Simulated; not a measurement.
**A failed many-body run on Cu2O (Cuprite)**

Aim: the G0W0 gap of Cu2O (Cuprite). The first input has a fault.

Main program and level: unnamed code; G0W0 on LDA, plane waves, PAW.

The database entry behind the starting cell differs from later determinations by our own check (0.1 to 0.3 % short, probably kX units), so it need not match the best structure at ambient conditions.

In doubt: one-shot GW on d or f shells is unsure, so the values of those runs are not to be relied on.

**1. The starting structure**

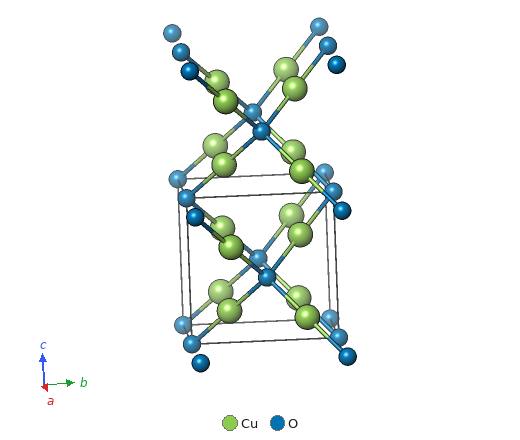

The cell as given, slightly off an axis (copper green, oxygen blue). 2×1×2 cells are drawn. Bonds to atoms that aren't drawn are left out. Some periodic images of atoms are drawn too.

The cell and positions come from the Crystallography Open Database and are kept as given unless a step says otherwise. The default PAW set here is soft_2. Its files were made with PBE.

**2. First try**

Contents of input.yaml:

```yaml
crystal:
  lattice:
    - [4.26, 0.0, 0.0]
    - [0.0, 4.26, 0.0]
    - [0.0, 0.0, 4.26]
  atoms:
    - { symbol: Cu, position: [0.25, 0.25, 0.25] }
    - { symbol: Cu, position: [0.25, 0.75, 0.75] }
    - { symbol: Cu, position: [0.75, 0.75, 0.25] }
    - { symbol: Cu, position: [0.75, 0.25, 0.75] }
    - { symbol: O, position: [0.0, 0.0, 0.0] }
    - { symbol: O, position: [0.5, 0.5, 0.5] }
kpoints:
  mp_grid: { grid: [4, 4, 4] }
hamiltonian:
  xc: lda
scf:
  occupations: { method: fixed }
gw:
  n_empty_bands: 81
  ecut_chi: 5
  qp_bands: [v2, c2]
  qp_kpoints: band_edges
  screening: { model: contour_deformation }
```

The run is started by

```bash
$ dft run input.yaml --threads 3 --pin off --max-ram 92160MiB --backend cuda --events-out ev --progress --plain --runs-dir out --devices 1 --max-vram 13GiB  # rebuilt from the run's record
```

Numbers of over 12 decimals in the logs are rounded to 6 here.

Log:

```text
GPUs: using 1 of 1 available (devices: 1).
Engine: dft, x86_64-unknown-linux-gnu
Pseudopotentials: kind: paw
Pseudopotential: Cu, paw, valence charge 19, recommended cutoff 420 eV (normal), Cu.paw
Pseudopotential: O, paw, valence charge 6, recommended cutoff 420 eV (normal), O.paw
Functional definition: SPW92
  exchange = slater_x
  correlation = pw_c
device memory: the entry about to start is reckoned to put 1.6 GiB on a device that reports 52.2 GiB free (of which the cap on the GPU budget leaves the run 13.0 GiB)
GPU FFT provider: cuFFT
GPU libraries: cuBLAS 13.8.2, cuFFT 12.4.0, cuSOLVER 12.3.4
Crystal: 6 atoms, lattice volume = 77.309 Å³
Basis set: ecut = 420 eV, 1503 PW (Γ)
Bands: 53, of which v1, the nominal top of the filled ones, is band 44 counted from 1 (43 counted from 0)
Symmetry: 48 space group operations
Space group: Pn-3m (ITA 224), of the structure as read, at distance tolerance 4.3e-5 Å
k-points: 10 of 64
Non-local potential: Cu, projectors of the file, l = 0: 3, l = 1: 2, l = 2: 3, l = 3: 1
Non-local potential: O, projectors of the file, l = 0: 2, l = 1: 2, l = 2: 1
PAW form: soft (Blöchl's): semilocal exchange-correlation on the pseudo side does not see the compensation charge
PAW frozen core: Cu, regenerated for the run's functional, and the local potential with it (the file was generated under x = pbe(κ = 0.804, μ = 0.219515), c = pbe(β = 0.066725))
PAW frozen core: O, regenerated for the run's functional, and the local potential with it (the file was generated under x = pbe(κ = 0.804, μ = 0.219515), c = pbe(β = 0.066725))
PAW one-centre angular grid: Cu, 590 points (default); XC on 64 Gauss nodes
PAW one-centre angular grid: O, 110 points (default); XC on 64 Gauss nodes
Initial density: superposition of atomic densities (neutral atoms: chi_scale 0, normalization atom), corrected by the library's trained network
Initial wavefunctions: pseudopotential atomic-orbital guess
GPU buffer pool allocated for 27000 grid points (all kernels)
GPU transforms: local potential and band sums: pruned to the plane-wave sphere, on 30×30×30
Functional: x = slater, c = lda
SCF iter   1: F=—  HF=-27330.521978 eV  |F-HF|=—  |Δ(HF+E_count)|=         —  Δρ=2.32e-2  dr2=2.48e-1  ethr=1.77e-3  ⟨swp⟩=4.8  Hψ=1717  notcnv=0  defer=61
preconditioner: auto → Resta (q_TF=auto, 2.788 Å⁻¹)  ε∞=11.2  [insulator: Δε(μ)=0.528 eV  Ē_g=9.880 eV  n_scr=26 (ndim 8)  ℏωp=31.6 eV  f_vac=0.023  ε∞_Penn≈11.2]
SCF iter   2: F=—  HF=-27330.482904 eV  |F-HF|=—  |Δ(HF+E_count)|=   3.91e-2  Δρ=1.11e-2  dr2=5.59e-2  ethr=2.82e-4  ⟨swp⟩=2.0  Hψ=898  notcnv=0  defer=63
SCF iter   3: F=—  HF=-27330.462565 eV  |F-HF|=—  |Δ(HF+E_count)|=   2.03e-2  Δρ=5.08e-3  dr2=9.51e-3  ethr=6.35e-5  ⟨swp⟩=2.1  Hψ=885  notcnv=0  defer=65
SCF iter   4: F=—  HF=-27330.460784 eV  |F-HF|=—  |Δ(HF+E_count)|=   1.78e-3  Δρ=1.80e-3  dr2=1.21e-3  ethr=1.08e-5  ⟨swp⟩=2.2  Hψ=715  notcnv=0  defer=66
SCF iter   5: F=—  HF=-27330.460429 eV  |F-HF|=—  |Δ(HF+E_count)|=   3.54e-4  Δρ=2.92e-4  dr2=4.89e-5  ethr=1.37e-6  ⟨swp⟩=2.3  Hψ=663  notcnv=0  defer=40
SCF iter   6: F=—  HF=-27330.460432 eV  |F-HF|=—  |Δ(HF+E_count)|=   2.49e-6  Δρ=4.85e-5  dr2=1.30e-6  ethr=5.55e-8  ⟨swp⟩=2.0  Hψ=749  notcnv=0  defer=30
SCF iter   7: F=—  HF=-27330.460432 eV  |F-HF|=—  |Δ(HF+E_count)|=   1.35e-7  Δρ=2.55e-5  dr2=2.85e-7  ethr=1.47e-9  ⟨swp⟩=2.0  Hψ=901  notcnv=0  defer=30
SCF iter   8: F=-27330.460432 eV  HF=-27330.460432 eV  |F-HF|=3.14e-9  |Δ(HF+E_count)|=   6.67e-8  Δρ=3.90e-6  dr2=1.09e-8  ethr=1.14e-10  ⟨swp⟩=8.2  Hψ=1678  notcnv=0
SCF 1 converged in 8 iterations: F = -27330.460432 eV  dr2 = 1.09e-8
[...]
device memory: the entry about to start is reckoned to put 2.0 GiB on a device that reports 52.1 GiB free (of which the cap on the GPU budget leaves the run 13.0 GiB)
NSCF: frozen V_eff on 10 k-points
[...]
Internal energy: -27330.460432 eV  (E = F + TS)
E sigma→0 (E₀):  -27330.460432 eV
Fermi energy:    10.541235 eV
--- Per-component energies (eV) ---
  E_band       = -1853.290194
  E_kinetic    = 1543.508763
  E_local      = -19745.503798  (includes V_loc(G=0)·N_el)
  E_nonlocal   = 1695.373587
  E_hartree    = 8597.342182
  E_xc         = -493.469391
  E_vxc        = -638.327288  (∫ρ·V_xc dr)
  E_paw        = -6679.450967  (= ΣΔE_a)
  E_vpaw       = -1903.035078  (= ΣTr[D̂ρ^β])
  E_aug_tail   = 0.005858  (compensation charges beyond the density's cutoff)
  E_ewald      = -12250.259150
  E_core_change = 1.992483  (= ΣΔE_core)
  E_smearing   = -0.000000  (= −TS)
  E_closure    = -0.000000  (closes the sum)
  Σ components = -27330.460432   (vs F -27330.460432, Δ=0.00e0)
--- Band table (eV; the first three rows and the last of 10) ---
  k-point 0: bands = [... 40 lower, 8.9894, 10.5412, 10.5412, 10.5412, 11.0787, 11.7399, 11.7399, 18.3858, ... 5 higher]
  k-point 1: bands = [... 40 lower, 8.9992, 9.1719, 10.3877, 10.3877, 11.6062, 12.6618, 13.1196, 17.4903, ... 5 higher]
  k-point 2: bands = [... 40 lower, 9.3586, 9.3586, 10.1325, 10.1325, 12.7987, 12.7987, 14.7433, 14.7433, ... 5 higher]
  k-point 9: bands = [... 40 lower, 9.5258, 9.9741, 9.9741, 9.9741, 12.9559, 12.9559, 12.9559, 15.3829, ... 5 higher]
--- G₀W₀: contour deformation, 8 samples at zero and on the imaginary axis and 2 off it, 64 q-points, 81 empty bands' worth ---
  eigenvalues of the whole cell's RPA ε∞ on this k-mesh (on a slab, of 1 + 4πα/V) = 11.9953, 11.9953, 11.9953; static W/v taken at q = 0 is 0.083366
  bands read: the sum over 125 bands ends inside a degenerate multiplet in 5 slots, whose members it reads at an even weight; the widest, k=0: bands 124 to 126 (counted from 1) at 2/3 each
  gw.qp_kpoints: band_edges: 10 of 10 stored k-points solved, in 2 passes; an edge of the gap read off the rows below is read off those points alone
  `?` marks the rows in doubt; gw_qp.tsv's column doubts and the gw_qp event give each row's grounds
    ik  band        ε_KS         Σx   Σc(E_QP)       V_xc       Z   E_QP_lin       E_QP  E_QP is
     0    43     10.5412   -41.0392     3.8198   -34.7248  0.7876     7.9680     8.0467  root
     0    44     10.5412   -41.0392     3.8198   -34.7248  0.7876     7.9680     8.0467  root
     0    45     11.0787   -31.0390    -2.6601   -33.4256  0.7951    10.8071    10.8052  root
     0    46     11.7399    -6.9296    -2.6424   -10.8428  0.8135    13.0906    13.0107  root
     1    43     10.3877   -40.7790     3.8728   -34.4873  0.7858     7.8892     7.9688  root
     1    44     10.3877   -40.7790     3.8728   -34.4873  0.7858     7.8892     7.9688  root
     1    45     11.6062   -28.2349    -2.8357   -31.1167  0.7914    11.6523    11.6522  root
     1    46     12.6618   -10.1361    -2.7233   -13.7890  0.8068    13.6291    13.5914  root
     2    43     10.1325   -40.2778     3.8757   -34.1925  0.7825     7.8610     7.9229  root
     2    44     10.1325   -40.2778     3.8757   -34.1925  0.7825     7.8610     7.9229  root
     2    45     12.7987   -23.9170    -3.0989   -27.4888  0.7786    13.2816    13.2715  root
     2    46     12.7987   -23.9170    -3.0989   -27.4888  0.7786    13.2816    13.2715  root
     3    43      9.9631   -40.4160     4.1357   -33.7108  0.7798     7.2715     7.3936  root ?
     3    44     10.2535   -40.3775     3.8955   -34.1350  0.7841     7.8316     7.9065  root
     3    45     12.0080   -26.1544    -2.9155   -29.2952  0.7889    12.2350    12.2333  root
[...]
5    43      9.8747   -40.4227     4.1345   -33.8755  0.7782     7.3578     7.4621  root ?
     5    44      9.8747   -40.4227     4.1345   -33.8755  0.7782     7.3578     7.4621  root ?
[...]
6    43      9.6818   -41.1111     4.4533   -33.7920  0.7747     6.6441     6.8160  root ?
[...]
7    44      9.9645   -40.4815     4.1794   -33.7026  0.7797     7.2370     7.3649  root ?
[...]
8    43      9.6605   -43.3914     4.1651   -37.0543  0.7706     7.4059     7.4885  root
     8    44      9.9437   -40.9638     4.2921   -33.9319  0.7794     7.0463     7.2038  root ?
     8    45     12.2929   -11.6692    -2.9320   -15.6886  0.8057    13.4380    13.3803  root
     8    46     13.8110   -14.1839    -3.3570   -18.4610  0.7756    14.7753    14.7311  root
     9    43      9.9741   -41.5416     4.3677   -34.3285  0.7794     6.9489     7.1286  root ?
     9    44      9.9741   -41.5416     4.3677   -34.3285  0.7794     6.9489     7.1286  root ?
     9    45     12.9559    -9.2536    -3.1408   -13.5911  0.7990    14.2320    14.1526  root
     9    46     12.9559    -9.2536    -3.1408   -13.5911  0.7990    14.2320    14.1526  root
[key lines of the parts left out:]
SCF converged after 8 iterations
Free energy (F): -27330.460432 eV
```

The job ended after 11 s (1 × NVIDIA H100 80GB HBM3 (shared by 6 runs) with 3 threads of AMD EPYC 7R13 (Zen 3), shared host; peak memory 1.1 GiB; 17 s of CPU time).

Reading the cycles: dr2 is the Hartree energy of the density residual (eV), the measure of convergence; HF is the Harris–Foulkes estimate of the energy, which meets the free energy F at convergence.

Q: What is the fault?

The run ended normally, though the input holds a fault or crude settings.

The fault: screening cutoff of a few eV. Such a cutoff keeps only a few plane waves in the dielectric matrix, so local fields and the Coulomb hole are lost.

It printed a gap of 2.76 eV, which is an artefact of the settings.

**3. A better input**

G0W0 replaces the xc potential by the self-energy, built once from these orbitals. Only a window of levels is corrected, while the sums run over the empty bands that the input names.

Changes to input.yaml since step 2:

```diff
@@ -19,4 +19,4 @@
 gw:
-  n_empty_bands: 81
-  ecut_chi: 5
+  n_empty_bands: 100
+  ecut_chi: 69
   qp_bands: [v2, c2]
```

Log:

```text
GPUs: using 1 of 1 available (devices: 1).
[...]
GPU FFT provider: cuFFT
GPU libraries: cuBLAS 13.8.2, cuFFT 12.4.0, cuSOLVER 12.3.4
Crystal: 6 atoms, lattice volume = 77.309 Å³
Basis set: ecut = 420 eV, 1503 PW (Γ)
Bands: 53, of which v1, the nominal top of the filled ones, is band 44 counted from 1 (43 counted from 0)
[... 1 set-up line as in the run before ...]
[...]
k-points: 10 of 64
[...]
GPU buffer pool allocated for 27000 grid points (all kernels)
[...]
SCF iter   1: F=—  HF=-27330.521978 eV  |F-HF|=—  |Δ(HF+E_count)|=         —  Δρ=2.32e-2  dr2=2.48e-1  ethr=1.77e-3  ⟨swp⟩=4.8  Hψ=1717  notcnv=0  defer=61
[...]
SCF iter   8: F=-27330.460432 eV  HF=-27330.460432 eV  |F-HF|=3.14e-9  |Δ(HF+E_count)|=   6.67e-8  Δρ=3.90e-6  dr2=1.09e-8  ethr=1.14e-10  ⟨swp⟩=8.2  Hψ=1678  notcnv=0
SCF 1 converged in 8 iterations: F = -27330.460432 eV  dr2 = 1.09e-8
[...]
0    43     10.5412   -41.0392     6.2219   -34.7248  0.6643    10.4485    10.4488  root
     0    44     10.5412   -41.0392     6.2219   -34.7248  0.6643    10.4485    10.4488  root
     0    45     11.0787   -31.0390    -1.5914   -33.4256  0.6837    11.8937    11.8740  root
     0    46     11.7399    -6.9296    -3.4793   -10.8428  0.7693    12.1796    12.1738  root
     1    43     10.3877   -40.7790     6.2214   -34.4873  0.6611    10.3172    10.3174  root
     1    44     10.3877   -40.7790     6.2214   -34.4873  0.6611    10.3172    10.3174  root
     1    45     11.6062   -28.2349    -2.0701   -31.1167  0.6907    12.4422    12.4179  root
     1    46     12.6618   -10.1361    -3.2312   -13.7890  0.7555    13.0893    13.0835  root
[...]
9    43      9.9741   -41.5416     6.9969   -34.3285  0.6497     9.7556     9.7578  root
     9    44      9.9741   -41.5416     6.9969   -34.3285  0.6497     9.7556     9.7578  root
     9    45     12.9559    -9.2536    -3.6622   -13.5911  0.7487    13.6490    13.6312  root
     9    46     12.9559    -9.2536    -3.6622   -13.5911  0.7487    13.6490    13.6312  root
[key lines of the parts left out:]
SCF converged after 8 iterations
Free energy (F): -27330.460432 eV
Fermi energy:    10.541235 eV
```

It took 15 s on 1 × NVIDIA H100 80GB HBM3 (shared by 6 runs) with 3 threads; peak memory 1.1 GiB.

This step gave:

```
bands summed                                 : 144
RPA ε∞ on this mesh (eigenvalues)            : 11.43, 11.43, 11.43
plane waves in the screening matrix          : 93
q-points in the mesh                         : 64
G0W0 gap on the mesh                         : 1.425 eV
k of the valence top                         : 0, 0, 0
k of the conduction bottom                   : 0, 0, 0
starting gap on the mesh                     : 0.5375 eV
Z at the valence top                         : 0.6643
Z at the conduction bottom                   : 0.6837
least direct G0W0 gap on the computed points : 1.425 eV
```

The gap on the mesh goes from 0.54 eV to 1.43 eV, a correction of +0.89 eV. Between the two edge states, bare exchange in place of the xc potential would open the gap by 8.70 eV, and correlation takes back 7.81 eV.

**4. What came out**

```
first try  : converged after 11 s
better run : G0W0 gap on the mesh 1.43 eV (4×4×4 mesh, 100 empty bands, screening to 69 eV)
```

**Reading.** The second run differs in: empty bands and screening cutoff (eV). Bands and cutoff are finite, so the gap is not at the basis limit. The miss can reach some tenths of an eV and take either sign; the mesh is an error of its own. The 4×4×4 mesh is coarse for this cell (its supercell is 17 Å along the shortest edge). The RPA ε∞ on it, from the LDA start, is 11.43; such meshes misread the long-range screening, most where the gap is narrow. The runs have no spin polarisation. For a closed low-spin shell that is the natural state; where a d or f shell is open it is a constraint, and the gap is then not the crystal's own.

[Paths, hosts, dates, memory and timing lines, banners, echoed tables and standing remarks are left out of the program output.]

[Logs are printed without paths, hosts, clocks, repeated set-up lines and the standing remarks that a program may print on its own settings, such as how far it seeks lower states.]

[Runs of the session that timed out or met a known fault of the program may be left out.]

[Cells called generated may have been cut or substituted from an entry of the Crystallography Open Database or the Materials Project.]

[Hosts, paths, dates, database ids (printed as entryN), source tags and the programs' standing remarks are cut or masked in the printed files.]
